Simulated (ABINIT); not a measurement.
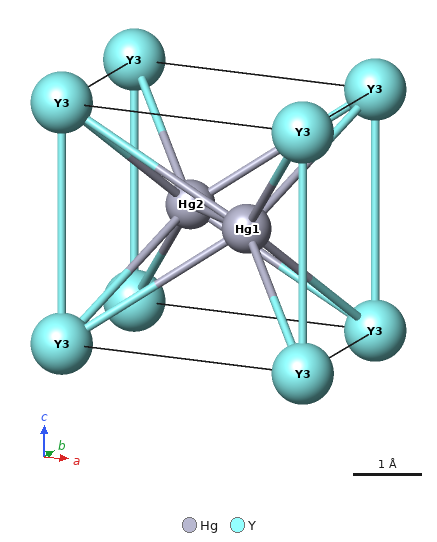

Fig. 1: The structure (ball-and-stick view of the cell of the calculation, seen slightly off an axis; atoms are numbered from 1 in the order of the input). An atom can appear more than once, as a periodic image.

# Positron calculation, with input and output: YHg₂ (part 1 of 2)

YHg₂ (P6/mmm, 3 atoms in the cell), computed with Kohn-Sham DFT of a periodic cell, LDA, JTH PAW LDA v2.0, no spin polarisation (ABINIT 10.8.3).

The structure derives from an entry of the Crystallography Open Database. The geometry was changed: volume scaled by 1.08.

## The input
```
# Datasets
ndtset 2

# Pseudopotentials
pp_dirpath "./"
pseudos "Hg.LDA_PW-JTH.xml, Y.LDA_PW-JTH.xml"

# Structure
structure "poscar:POSCAR"
natom 3
chkprim 0
chksymtnons 0
tolsym 1.0e-6

# Plane-wave basis
ecut 19.0
pawecutdg 38.0

# Exchange and correlation
ixc 7

# SCF cycle
nstep 80

# Output
iomode 3
prteig 0
prtebands 0
prtwf 0

# Dataset 1: electrons
kptopt1 1
ngkpt1 5 5 6
nshiftk1 1
shiftk1 0.0 0.0 0.0
nband1 22
occopt1 3
tsmear1 0.00734986
tolvrs1 1.0e-10
prtden1 1

# Dataset 2: positron in the electrons' density
positron2 1
ixcpositron2 3
getden2 1
kptopt2 0
nkpt2 1
kpt2 0.0 0.0 0.0
nband2 1
occopt2 2
occ2 1.0
posocc2 1.0
toldfe2 1.0e-7
nline2 10
nnsclo2 2
optforces2 0
optstress2 0
prtden2 0
```

## File POSCAR
```
YHg2
1.0
    4.8949771450      0.0000000000      0.0000000000
   -2.4474885725      4.2391745585      0.0000000000
    0.0000000000      0.0000000000      3.6278849685
Hg Y
2 1
Direct
    0.6666666667      0.3333333333      0.5000000000  Hg
    0.3333333333      0.6666666667      0.5000000000  Hg
    0.0000000000      0.0000000000      0.0000000000  Y
```

Hardware: 1 thread of Arm Neoverse V1, 112 GiB of memory available, shared host.

Launched with:
```bash
abinit run.abi > log 2>&1
```

## Output
```
.Version 10.8.3 of ABINIT
 DATASET    1 : space group P6/m m m (#191); Bravais hP (primitive hexag.)
================================================================================
 Values of the parameters that define the memory need for DATASET  1.
     intxc =       0    ionmov =       0      iscf =      17    lmnmax =      18
     lnmax =       6     mgfft =      40  mpssoang =       3    mqgrid =    3001
     natom =       3  nloc_mem =       2    nspden =       1   nspinor =       1
    nsppol =       1      nsym =      24    n1xccc =       1    ntypat =       2
    occopt =       3   xclevel =       1
       mpw =        2025          nfft =       48000          nkpt =          20
 PAW method is used; the additional fine FFT grid is defined by:
   mgfftf=        54    nfftf =    116640
================================================================================
================================================================================

 DATASET    2 : space group P6/m m m (#191); Bravais hP (primitive hexag.)
================================================================================
 Values of the parameters that define the memory need for DATASET  2.
     intxc =       0    ionmov =       0      iscf =      17    lmnmax =      18
     lnmax =       6     mgfft =      40  mpssoang =       3    mqgrid =    3001
     natom =       3  nloc_mem =       2    nspden =       1   nspinor =       1
    nsppol =       1      nsym =      24    n1xccc =       1    ntypat =       2
    occopt =       2   xclevel =       1
       mpw =        1000          nfft =       48000          nkpt =           1
 PAW method is used; the additional fine FFT grid is defined by:
   mgfftf=        54    nfftf =    116640
================================================================================
================================================================================

--------------------------------------------------------------------------------
------------- Echo of variables that govern the present computation ------------
--------------------------------------------------------------------------------
 -outvars: echo values of preprocessed input variables --------
            acell      1.0000000000E+00  1.0000000000E+00  1.0000000000E+00 Bohr
              amu      2.00590000E+02  8.89058500E+01
          chkprim           0
      chksymtnons           0
             ecut      1.90000000E+01 Hartree
           getden1          0
           getden2          1
              ixc           7
      ixcpositron1          1
      ixcpositron2          3
           jdtset        1    2
           kptopt1          1
           kptopt2          0
         kptrlatt        5    0    0      0    5    0      0    0    6
          kptrlen1     4.11342540E+01
          kptrlen2     3.00000000E+01
            natom           3
            nband1         22
            nband2          1
           ndtset           2
            ngfft          40      40      30
          ngfftdg          54      54      40
             nkpt1         20
             nkpt2          1
            nline1          4
            nline2         10
           nnsclo1          0
           nnsclo2          2
            nstep          80
             nsym          24
           ntypat           2
           occopt1          3
           occopt2          2
        optforces1          2
        optforces2          0
        optstress1          1
        optstress2          0
        pawecutdg      3.80000000E+01 Hartree
         positron1          0
         positron2          1
           prtden1          1
           prtden2          0
        prtebands           0
           prteig           0
            prtwf           0
            rprim      9.2501661966E+00  0.0000000000E+00  0.0000000000E+00
                      -4.6250830983E+00  8.0108789155E+00  0.0000000000E+00
                       0.0000000000E+00  0.0000000000E+00  6.8557090068E+00
           shiftk1     0.00000000E+00  0.00000000E+00  0.00000000E+00
           shiftk2     5.00000000E-01  5.00000000E-01  5.00000000E-01
          spgroup         191
           toldfe1     0.00000000E+00 Hartree
           toldfe2     1.00000000E-07 Hartree
           tolsym      1.00000000E-06
           tolvrs1     1.00000000E-10
           tolvrs2     0.00000000E+00
           tsmear1     7.34986000E-03 Hartree
           tsmear2     1.00000000E-02 Hartree
            typat      1  1  2
           useylm           1
           xangst      2.4474885725E+00  1.4130581862E+00  1.8139424843E+00
                       3.4270457914E-16  2.8261163723E+00  1.8139424843E+00
                       0.0000000000E+00  0.0000000000E+00  0.0000000000E+00
            xcart      4.6250830983E+00  2.6702929718E+00  3.4278545034E+00
                       6.4761779668E-16  5.3405859437E+00  3.4278545034E+00
                       0.0000000000E+00  0.0000000000E+00  0.0000000000E+00
             xred      6.6666666667E-01  3.3333333333E-01  5.0000000000E-01
                       3.3333333333E-01  6.6666666667E-01  5.0000000000E-01
                       0.0000000000E+00  0.0000000000E+00  0.0000000000E+00
            znucl       80.00000   39.00000

================================================================================

 chkinp: Checking input parameters for consistency, jdtset=   1.

 chkinp: Checking input parameters for consistency, jdtset=   2.

================================================================================
== DATASET  1 ==================================================================

--- !DatasetInfo
iteration_state: {dtset: 1, }
dimensions: {natom: 3, nkpt: 20, mband: 22, nsppol: 1, nspinor: 1, nspden: 1, mpw: 2025, }
cutoff_energies: {ecut:  19.0, pawecutdg:  38.0, }
electrons: {nelect:   3.50000000E+01, charge:   0.00000000E+00, occopt:   3.00000000E+00, tsmear:   7.34986000E-03, }
meta: {optdriver: 0, ionmov: 0, optcell: 0, iscf: 17, paral_kgb: 0, }
...

 Exchange-correlation functional for the present dataset will be:
  LDA: Perdew-Wang 92 LSD fit to Ceperley-Alder data - ixc=7
  J.P.Perdew and Y.Wang, PRB 45, 13244 (1992)

 Real(R)+Recip(G) space primitive vectors, cartesian coordinates (Bohr,Bohr^-1):
 R(1)=  9.2501662  0.0000000  0.0000000  G(1)=  0.1081062  0.0624151  0.0000000
 R(2)= -4.6250831  8.0108789  0.0000000  G(2)=  0.0000000  0.1248302  0.0000000
 R(3)=  0.0000000  0.0000000  6.8557090  G(3)=  0.0000000  0.0000000  0.1458638
 Unit cell volume ucvol=  5.0802148E+02 bohr^3
 Angles (23,13,12)=  9.00000000E+01  9.00000000E+01  1.20000000E+02 degrees

 Coarse grid specifications (used for wave-functions):

 getcut: wavevector=  0.0000  0.0000  0.0000  ngfft=  40  40  30
         ecut(hartree)=     19.000   => boxcut(ratio)=   2.20378

 getcut : COMMENT -
  Note that boxcut > 2.2 ; recall that boxcut=Gcut(box)/Gcut(sphere) = 2
  is sufficient for exact treatment of convolution.
  Such a large boxcut is a waste : you could raise ecut
  e.g. ecut=   23.069101 Hartrees makes boxcut=2

 Fine grid specifications (used for densities):

 getcut: wavevector=  0.0000  0.0000  0.0000  ngfft=  54  54  40
         ecut(hartree)=     38.000   => boxcut(ratio)=   2.10257

--- Pseudopotential description ------------------------------------------------
- pspini: atom type   1  psp file is ./Hg.LDA_PW-JTH.xml
 Pseudopotential format is: paw10
 basis_size (lnmax)=  6 (lmn_size= 18), orbitals=   0   0   1   1   2   2
 Spheres core radius: rc_sph= 2.40020299
 Shapefunction is SIN type: shapef(r)=[sin(pi*r/rshp)/(pi*r/rshp)]**2
 Radius for shape functions =  2.25617906
 Compensation charge density is not taken into account in XC energy/potential

- pspini: atom type   2  psp file is ./Y.LDA_PW-JTH.xml
 Pseudopotential format is: paw10
 basis_size (lnmax)=  6 (lmn_size= 18), orbitals=   0   0   1   1   2   2
 Spheres core radius: rc_sph= 2.22006614
 Shapefunction is BESSEL type: shapef(r,l)=aa(1,l)*jl(q(1,l)*r)+aa(2,l)*jl(q(2,l)*r)
 Radius for shape functions =  1.86063522
 Compensation charge density is not taken into account in XC energy/potential

   3.43785414E+03                                ecore*ucvol(ha*bohr**3)
--------------------------------------------------------------------------------

================================================================================

--- !BeginCycle
iteration_state: {dtset: 1, }
solver: {iscf: 17, nstep: 80, nline: 4, wfoptalg: 10, }
tolerances: {tolvrs: 1.00E-10, }
...

     iter   Etot(hartree)      deltaE(h)  residm     nres2
 ETOT  1  -123.42137689892    -1.234E+02 3.893E-01 1.914E+01
 ETOT  2  -123.80500699798    -3.836E-01 2.696E-02 1.748E+01
 ETOT  3  -123.70894716629     9.606E-02 6.596E-03 4.296E+00
 ETOT  4  -123.69710745720     1.184E-02 3.248E-03 8.692E-02
 ETOT  5  -123.69978260636    -2.675E-03 1.863E-03 5.404E-02
 ETOT  6  -123.69999710097    -2.145E-04 2.306E-03 1.080E-02
 ETOT  7  -123.70015912609    -1.620E-04 9.965E-04 2.599E-02
 ETOT  8  -123.70005103334     1.081E-04 1.001E-03 7.229E-03
 ETOT  9  -123.70002930380     2.173E-05 3.047E-04 2.901E-05
 ETOT 10  -123.70003550709    -6.203E-06 2.938E-04 5.388E-04
 ETOT 11  -123.70003482608     6.810E-07 8.117E-05 2.353E-04
 ETOT 12  -123.70003426110     5.650E-07 8.163E-05 1.506E-05
 ETOT 13  -123.70003432254    -6.144E-08 2.194E-05 1.323E-06
 ETOT 14  -123.70003432633    -3.788E-09 2.254E-05 1.959E-07
 ETOT 15  -123.70003433396    -7.627E-09 7.062E-06 2.676E-06
 ETOT 16  -123.70003432738     6.579E-09 7.851E-06 9.069E-07
 ETOT 17  -123.70003432551     1.871E-09 8.413E-06 1.373E-09
 ETOT 18  -123.70003432583    -3.210E-10 9.369E-06 4.199E-09
 ETOT 19  -123.70003432583    -4.192E-12 9.974E-06 2.454E-09
 ETOT 20  -123.70003432584    -8.797E-12 1.111E-05 4.373E-09
 ETOT 21  -123.70003432604    -1.986E-10 1.168E-05 7.757E-08
 ETOT 22  -123.70003432586     1.803E-10 1.302E-05 1.775E-08
 ETOT 23  -123.70003432591    -4.802E-11 1.354E-05 2.871E-08
 ETOT 24  -123.70003432588     2.666E-11 1.510E-05 2.196E-08
 ETOT 25  -123.70003432582     5.863E-11 1.556E-05 8.777E-11

 At SCF step   25       nres2   =  8.78E-11 < tolvrs=  1.00E-10 =>converged.

 Cartesian components of stress tensor (hartree/bohr^3)
  sigma(1 1)=  2.37652796E-04  sigma(3 2)=  0.00000000E+00
  sigma(2 2)=  2.37652796E-04  sigma(3 1)=  0.00000000E+00
  sigma(3 3)=  2.40675283E-04  sigma(2 1)=  0.00000000E+00

--- !ResultsGS
iteration_state: {dtset: 1, }
comment   : Summary of ground state results
lattice_vectors:
- [  9.2501662,   0.0000000,   0.0000000, ]
- [ -4.6250831,   8.0108789,   0.0000000, ]
- [  0.0000000,   0.0000000,   6.8557090, ]
lattice_lengths: [   9.25017,    9.25017,    6.85571, ]
lattice_angles: [ 90.000,  90.000, 120.000, ] # degrees, (23, 13, 12)
lattice_volume:   5.0802148E+02
convergence: {deltae:  5.863E-11, res2:  8.777E-11, residm:  1.556E-05, diffor: null, }
etotal    :  -1.23700034E+02
entropy   :   0.00000000E+00
fermie    :   2.38516739E-01
cartesian_stress_tensor: # hartree/bohr^3
- [  2.37652796E-04,   0.00000000E+00,   0.00000000E+00, ]
- [  0.00000000E+00,   2.37652796E-04,   0.00000000E+00, ]
- [  0.00000000E+00,   0.00000000E+00,   2.40675283E-04, ]
pressure_GPa:  -7.0216E+00
xred      :
- [  6.6667E-01,   3.3333E-01,   5.0000E-01, Hg]
- [  3.3333E-01,   6.6667E-01,   5.0000E-01, Hg]
- [  0.0000E+00,   0.0000E+00,   0.0000E+00,  Y]
cartesian_forces: # hartree/bohr
- [ -0.00000000E+00,  -0.00000000E+00,  -0.00000000E+00, ]
- [ -0.00000000E+00,  -0.00000000E+00,  -0.00000000E+00, ]
- [ -0.00000000E+00,  -0.00000000E+00,  -0.00000000E+00, ]
force_length_stats: {min:   0.00000000E+00, max:   0.00000000E+00, mean:   0.00000000E+00, }
...

 Integrated electronic density in atomic spheres:
 ------------------------------------------------
 Atom  Sphere_radius  Integrated_density
    1        2.40020          9.98923963
    2        2.40020          9.98923963
    3        2.22007          7.98803506

================================================================================

 ----iterations are completed or convergence reached----

 Mean square residual over all n,k,spin=   38.761E-09; max=  15.564E-06
 reduced coordinates (array xred) for    3 atoms
       0.666666666667      0.333333333333      0.500000000000
       0.333333333333      0.666666666667      0.500000000000
       0.000000000000      0.000000000000      0.000000000000
 rms dE/dt=  0.0000E+00; max dE/dt=  0.0000E+00; dE/dt below (all hartree)
    1       0.000000000000      0.000000000000      0.000000000000
    2       0.000000000000      0.000000000000      0.000000000000
    3       0.000000000000      0.000000000000      0.000000000000

 cartesian coordinates (angstrom) at end:
    1      2.44748857250000     1.41305818616667     1.81394248425000
    2      0.00000000000000     2.82611637233333     1.81394248425000
    3      0.00000000000000     0.00000000000000     0.00000000000000
```

Time and hardware: the ABINIT run behind this (3 atoms in its input) took 78 s (wall time) on one thread of Arm Neoverse V1. The machine was shared, so the time is rough.
